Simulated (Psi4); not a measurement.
# A workflow on NS (SMILES [N]=S)

Aim: a geometry optimisation (UPBE-D4/cc-pVTZ), then vibrational wavenumbers of NS. 

The calculation is run with Psi4 1.11.

**The experiment to reproduce.**

From NIST CCCBDB, for the gas: dipole moment 1.81 D.

The runs below are set against these values where they give the same quantity.

### Step 1. Starting point

NS has 2 atoms, charge 0, and is taken as a doublet. As SMILES, `[N]=S`. Geometry: relaxed at GFN2-xTB. The run starts from this shape.

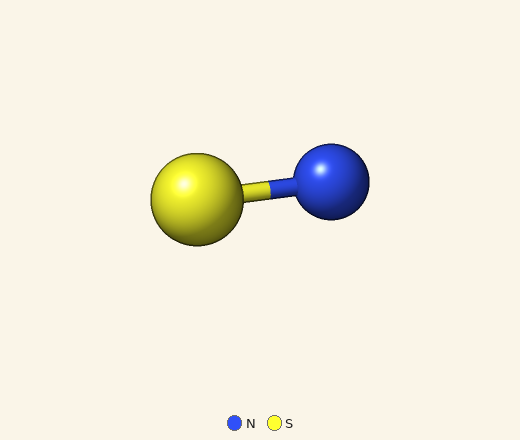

The structure, seen from a chosen angle (nitrogen blue, sulfur yellow).

### Step 2. A structure relaxation at UPBE-D4/cc-pVTZ (density fitting) (run 1)

The input, run.py:

```python
import numpy as np
from ase.calculators.psi4 import Psi4
from ase import Atoms
from ase.optimize import FIRE

mol = Atoms(['N', 'S'], positions=[
    [0.000000, 0.000000, 0.000000],
    [0.000000, 0.000000, 1.463180],
])
calc = Psi4(atoms=mol, method='pbe-d4', basis='cc-pVTZ', memory='1600MB', num_threads=1, charge=0, multiplicity=2, label='calc', reference='uks')
mol.calc = calc

opt = FIRE(mol)
done = opt.run(fmax=0.01, steps=40)
print('converged:', done)
for s, p in zip(mol.symbols, mol.positions):
    print(f'{s:2s} {p[0]:12.6f} {p[1]:12.6f} {p[2]:12.6f}')
```

Command:

```console
python run.py
```

calc.dat:

```text
[...]
  Running in c1 symmetry.
[...]
  Nuclear repulsion =   39.109628530926464
[...]
  Multiplicity = 2
[...]
  Nalpha       = 12
  Nbeta        = 11
[...]
    Number of basis functions: 64
[...]
   @DF-UKS iter   1:  -452.35470710474607    5.71057e-02   1.31216e-02 DIIS/ADIIS
[...]
   @DF-UKS iter  13:  -452.67493332638361   -7.16227e-12   6.16922e-09 DIIS
[...]
   @S^2 Observed:                7.535371128E-01
[...]
    Orbital Energies [Eh]
    ---------------------
    Alpha Occupied:
       1A    -88.154315     2A    -14.059752     3A     -7.751419
       4A     -5.773799     5A     -5.770426     6A     -5.768137
       7A     -0.858737     8A     -0.552183     9A     -0.357342
      10A     -0.357270    11A     -0.339812    12A     -0.177928
    Alpha Virtual:
      13A     -0.171383    14A      0.010141    15A      0.235943
      16A      0.237606    17A      0.249691    18A      0.270530
      19A      0.272156    20A      0.292203    21A      0.370992
      22A      0.371958    23A      0.385938    24A      0.468434
      25A      0.471899    26A      0.749213    27A      0.802156
[...]
  @DF-UKS Final Energy:  -452.67493332638361
   => Energetics <=
    Nuclear Repulsion Energy =             39.1096285309264644
    One-Electron Energy =                -701.1607259156403416
    Two-Electron Energy =                 241.6082287661242844
    DFT Exchange-Correlation Energy =     -32.2312866466501120
    Empirical Dispersion Energy =          -0.0007780611438729
    VV10 Nonlocal Energy =                  0.0000000000000000
    Total Energy =                       -452.6749333263836093
[...]
 Multipole Moments:
 ------------------------------------------------------------------------------------
     Multipole            Electronic (a.u.)      Nuclear  (a.u.)        Total (a.u.)
 ------------------------------------------------------------------------------------
 L = 1.  Multiply by 2.5417464519 to convert [e a0] to [Debye]
 Dipole X            :          0.0000000            0.0000000            0.0000000
 Dipole Y            :          0.0000000            0.0000000            0.0000000
 Dipole Z            :          0.6686995            0.0152412            0.6839408
 Magnitude           :                                                    0.6839408
[...]
  -Total Gradient:
     Atom            X                  Y                   Z
    ------   -----------------  -----------------  -----------------
       1        0.000000000000     0.000000000000    -0.000157737049
       2       -0.000000000000     0.000000000000     0.000184292549
[...]
```

Standard output:

```text
Step     Time          Energy          fmax
FIRE:    0 hh:mm:ss   -12317.834277        3.161059
FIRE:    1 hh:mm:ss   -12317.909207        0.558853
FIRE:    2 hh:mm:ss   -12317.910577        0.422282
FIRE:    3 hh:mm:ss   -12317.912049        0.176960
FIRE:    4 hh:mm:ss   -12317.912213        0.123300
FIRE:    5 hh:mm:ss   -12317.912231        0.115233
FIRE:    6 hh:mm:ss   -12317.912262        0.099673
FIRE:    7 hh:mm:ss   -12317.912299        0.077660
FIRE:    8 hh:mm:ss   -12317.912332        0.050682
FIRE:    9 hh:mm:ss   -12317.912352        0.020531
FIRE:   10 hh:mm:ss   -12317.912354        0.012159
FIRE:   11 hh:mm:ss   -12317.912354        0.011973
FIRE:   12 hh:mm:ss   -12317.912354        0.011605
FIRE:   13 hh:mm:ss   -12317.912354        0.011060
FIRE:   14 hh:mm:ss   -12317.912354        0.010347
FIRE:   15 hh:mm:ss   -12317.912354        0.009477
converged: True
N     -0.000000    -0.000000    -0.026155
S      0.000000     0.000000     1.489273
```

It took 35 s on 1 thread of Intel Xeon 6975P-C (Granite Rapids), shared host; peak memory 0.55 GiB.

Steps, from the record of the run:

```
step  energy from the first frame kept (eV)  largest force (eV/Å)
   0                                 0.0000                3.1611
   1                                -0.0749                0.5588
   2                                -0.0763                0.4223
   3                                -0.0778                0.1770
   4                                -0.0779                0.1233
   5                                -0.0780                0.1152
   6                                -0.0780                0.0997
   7                                -0.0780                0.0777
   8                                -0.0781                0.0507
   9                                -0.0781                0.0205
  10                                -0.0781                0.0122
  11                                -0.0781                0.0120
  12                                -0.0781                0.0116
  13                                -0.0781                0.0111
  14                                -0.0781                0.0103
  15                                -0.0781                0.0095
```

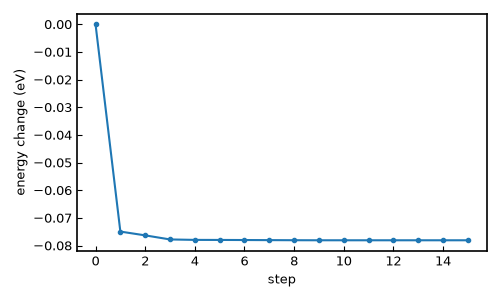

Energy along the run.

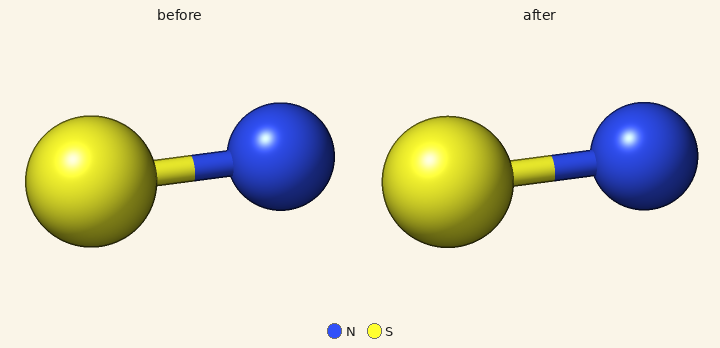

Before and after, at one scale.

After the run. Bond lengths: N1–S2 1.515 Å.

### Step 3. Vibrational wavenumbers at UPBE-D4/cc-pVTZ (density fitting) (run 2)

The input, ns_ase.py:

```python
import numpy as np
from ase.calculators.psi4 import Psi4
from ase import Atoms
from ase.vibrations import Vibrations

mol = Atoms(['N', 'S'], positions=[
    [0.000000, 0.000000, -0.036335],
    [0.000000, 0.000000, 1.479094],
])
calc = Psi4(atoms=mol, method='pbe-d4', basis='cc-pVTZ', memory='1600MB', num_threads=1, charge=0, multiplicity=2, label='calc', reference='uks')
mol.calc = calc

vib = Vibrations(mol, delta=0.01)
vib.run()
vib.summary()
```

Command:

```console
python ns_ase.py
```

calc.dat:

```text
[...]
  Running in c1 symmetry.
[...]
  Nuclear repulsion =   38.853232497245045
[...]
  Multiplicity = 2
[...]
  Nalpha       = 12
  Nbeta        = 11
[...]
    Number of basis functions: 64
[...]
   @DF-UKS iter   1:  -452.35706930292321    4.10472e-02   1.30572e-02 ADIIS/DIIS
[...]
   @DF-UKS iter  13:  -452.67483646887337   -6.87805e-12   5.44816e-09 DIIS
[...]
   @S^2 Observed:                7.536513672E-01
[...]
    Orbital Energies [Eh]
    ---------------------
    Alpha Occupied:
       1A    -88.154975     2A    -14.061939     3A     -7.751670
       4A     -5.774068     5A     -5.770757     6A     -5.768392
       7A     -0.855396     8A     -0.553469     9A     -0.355835
      10A     -0.355689    11A     -0.340295    12A     -0.179441
    Alpha Virtual:
      13A     -0.172906    14A      0.008301    15A      0.236324
      16A      0.238004    17A      0.249646    18A      0.271058
      19A      0.272670    20A      0.291095    21A      0.368514
      22A      0.369516    23A      0.384788    24A      0.468520
      25A      0.471998    26A      0.741866    27A      0.802270
[...]
  @DF-UKS Final Energy:  -452.67483646887337
   => Energetics <=
    Nuclear Repulsion Energy =             38.8532324972450454
    One-Electron Energy =                -700.6525113077523201
    Two-Electron Energy =                 241.3496480359787313
    DFT Exchange-Correlation Energy =     -32.2244279706630081
    Empirical Dispersion Energy =          -0.0007777236817916
    VV10 Nonlocal Energy =                  0.0000000000000000
    Total Energy =                       -452.6748364688733659
[...]
 Multipole Moments:
 ------------------------------------------------------------------------------------
     Multipole            Electronic (a.u.)      Nuclear  (a.u.)        Total (a.u.)
 ------------------------------------------------------------------------------------
 L = 1.  Multiply by 2.5417464519 to convert [e a0] to [Debye]
 Dipole X            :         -0.0000000            0.0000000           -0.0000000
 Dipole Y            :         -0.0000000            0.0000000           -0.0000000
 Dipole Z            :          0.6629168            0.0153418            0.6782586
 Magnitude           :                                                    0.6782586
[...]
  -Total Gradient:
     Atom            X                  Y                   Z
    ------   -----------------  -----------------  -----------------
       1        0.000000000000    -0.000000000000    -0.009940725453
       2        0.000000000000     0.000000000001     0.009964616741
[...]
```

The script printed:

```text
---------------------
  #    meV     cm^-1
---------------------
  0    0.1i      0.4i
  1    0.1i      0.4i
  2    0.0i      0.2i
  3    1.7      13.7
  4    1.7      13.7
  5  149.1    1202.6
---------------------
Zero-point energy: 0.076 eV
```

It took 30 s on 1 thread of Intel Xeon 6975P-C (Granite Rapids), shared host; peak memory 0.54 GiB.

### Step 4. Summary of results

| quantity | value |
| --- | --- |
| run 1, UPBE-D4/cc-pVTZ: total energy at the end | -452.67493 Eh |
| run 1, UPBE-D4/cc-pVTZ: dipole moment | 1.74 D |
| run 1, UPBE-D4/cc-pVTZ: HOMO energy (highest over α and β) | -4.84 eV |
| run 1, UPBE-D4/cc-pVTZ: LUMO energy (lowest over α and β) | -4.66 eV |
| run 1, UPBE-D4/cc-pVTZ: bond length | 1.515 Å |
| run 1, UPBE-D4/cc-pVTZ: dispersion energy | -2.04 kJ/mol |
| run 1, UPBE-D4/cc-pVTZ: ⟨S²⟩ | 0.754 |

In words: The optimisation (run 1, UPBE-D4/cc-pVTZ) took 15 steps and changed the energy by -0.078 eV. Experiment gives 1.81 D for the dipole moment (NIST CCCBDB), so the computed value is 0.07 D (4 %) too low.
